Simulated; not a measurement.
**Single-point calculation, with input and output: C₂H₅AlSi**

System: C₂H₅AlSi.
Method: RKS PBE0-D4/def2-TZVPP.

The geometry comes from this level: PBE0-D4/def2-TZVP.

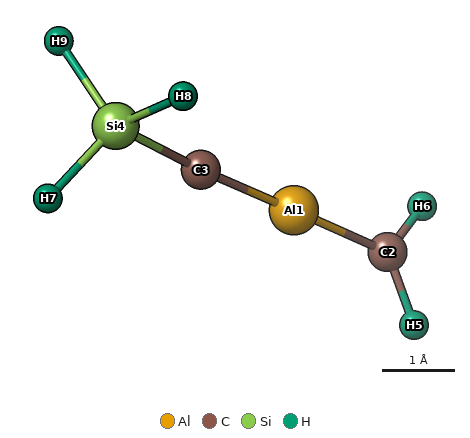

*The structure (ball-and-stick view, seen at a tilt; atoms are numbered from 1 in the order of the input). Sticks mark near contacts.*

Bond lengths as drawn: Al–C 1.79 to 1.83 Å, C–H 1.09 Å, C–Si 1.80 Å and H–Si 1.49 to 1.50 Å.

### The input
```yaml
crystal:
  periodic: [false, false, false]
  atoms:
    - {symbol: Al, position_ang: [-0.298812, 0.996533, -0.534055]}
    - {symbol: C, position_ang: [-0.624113, 2.575097, -1.390773]}
    - {symbol: C, position_ang: [0.001934, -0.559554, 0.308487]}
    - {symbol: Si, position_ang: [0.455438, -2.090147, 1.133715]}
    - {symbol: H, position_ang: [-0.799220, 2.646632, -2.460225]}
    - {symbol: H, position_ang: [-0.662644, 3.532629, -0.879744]}
    - {symbol: H, position_ang: [-0.041553, -3.341344, 0.494160]}
    - {symbol: H, position_ang: [1.944851, -2.025610, 0.971724]}
    - {symbol: H, position_ang: [0.134883, -2.161893, 2.587573]}
basis:
  gaussian: {orbitals: def2-TZVPP}
hamiltonian: {xc: pbe0, dispersion: d4}
output: {orbitals: {seedname: orbitals}}
```

Run on 2 threads of Arm Neoverse V2, 95 GiB of memory available, shared host.

Run as:
```bash
dft run in.yaml --threads 2 --pin off --events-out ev --progress --plain --max-ram 4352MiB
```

### Output
```
Functional definition: PBE0
  name "PBE0"
  cite "Adamo & Barone, J. Chem. Phys. 110, 6158 (1999) doi:10.1063/1.478522"
  cite "Perdew, Burke & Ernzerhof, Phys. Rev. Lett. 77, 3865 (1996) doi:10.1103/PhysRevLett.77.3865"
  parent pbe
  parameter a = 0.25
  parameter kappa = 0.804
  parameter beta = 0.06672455060314922
  exchange = (1 - a)*pbe_x(kappa = kappa, mu = beta*pi^2/3) + a*exact_x
  correlation = pbe_c(beta = beta)
1246 factors; their error is unknown
mean field evaluation 1: about -16603.4239 eV, gradient 6.8e1 eV
mean field evaluation 2: about -16579.5027 eV, gradient 9.3e1 eV
mean field evaluation 4: about -16614.5175 eV, gradient 2.3e1 eV
mean field evaluation 8: about -16616.1511 eV, gradient 2.2e-1 eV
mean field evaluation 16: about -16616.1759 eV, gradient 1.0e-4 eV
mean field -16616.17590292 eV, -610.6332015836 hartree, gradient 5.6e-5 eV, S^2 0.000000; 2 other end points of the search recorded, 0 dependent functions left out
reference -16616.17593785 eV, -610.6332028672 hartree; 22, 22 occupied and 194, 194 virtual orbitals, 1246 factors
Total energy: -16616.33178483 eV, -610.6389301382 hartree
```

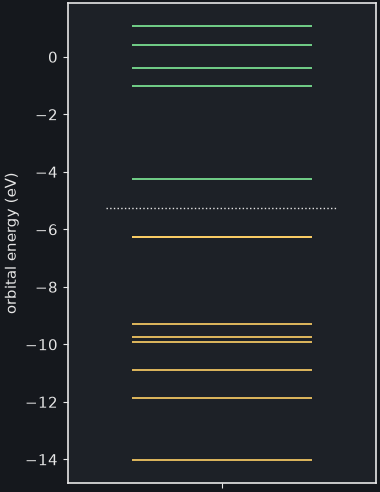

*Orbital energies near the frontier; the dotted line parts filled from empty levels, and levels within 0.02 eV of each other stand side by side.*

Highest filled −6.26 eV, lowest empty −4.27 eV, 1.99 eV apart.

### Key numbers

| quantity | value |
| --- | --- |
| outcome | converged |
| total energy | −16616.3318 eV |
| mean-field energy | −16616.1759 eV |
| dispersion energy | −0.1558 eV |
| SCF solution under orbital rotations | stable |
| HOMO | −6.26 eV |
| LUMO | −4.27 eV |
| wall time | 5.5 s (CPU time 10 s) |
| peak memory | 0.42 GiB |
